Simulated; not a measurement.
# GdBi₂IO₄: which moments are parallel?

GdBi₂IO₄ (space group P4/mmm, No. 123). Collinear spins, LDA+U. Red arrows stand for moments up, blue ones for moments down; the arrows' direction in space is only a way to draw them. Other atoms are drawn small. Thin lines mark a cell that repeats in the calculation.

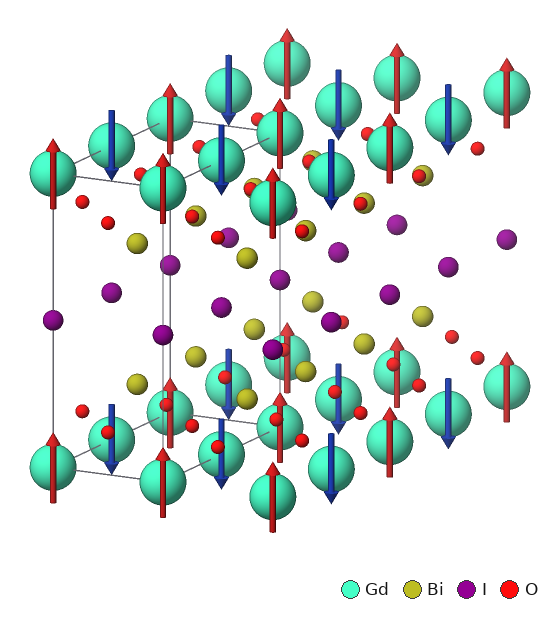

The Gd atoms carry 6.89 μB each, as the program attributes them to the atoms. Counted once each, as many moments point up as down, so the order is antiferromagnetic; the picture shows some atoms more than once. Seen from any one Gd atom, of the 4 Gd at 3.93 Å, 2 are parallel and 2 antiparallel; all four Gd at 5.55 Å are antiparallel. One run doesn't tell whether another order has a lower energy.

Measured cost: 19 s on 4 threads of Intel Xeon Platinum 8259CL at 2.50GHz (Skylake/Cascade Lake), shared host (SCF, LDA+U, spin-polarised, GdBi2IO4, 16 atoms, k-mesh 6×3×4, cutoff 420 eV).
